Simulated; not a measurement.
# How the lattice of Nb takes up heat

Nb, cubic, space group Im3̄m (No. 229), a = 3.311 Å. The phonons behind the curve were computed with PBE from force constants that density-functional perturbation theory gave on 6 × 6 × 6 wavevectors.

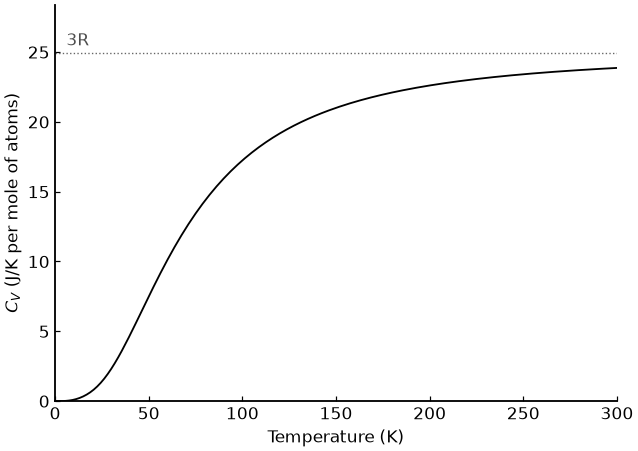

At 300 K the heat capacity is 23.9 J/K per mole of atoms, 96 % of the classical 3R = 24.9. Half of 3R is reached at 70 K and 90 % at 193 K. The highest phonon frequency is 219 cm⁻¹, which corresponds to 315 K: far below that temperature the stiffest modes are hardly excited. All of this is harmonic, at constant volume.

Run time: 2.5 min on 16 threads of Arm Neoverse V2, shared host (DFPT phonons and electron-phonon coupling, PBE, Nb, 1 atom, k-mesh 12×12×12, cutoff 1006.8 eV, q-mesh 6×6×6).
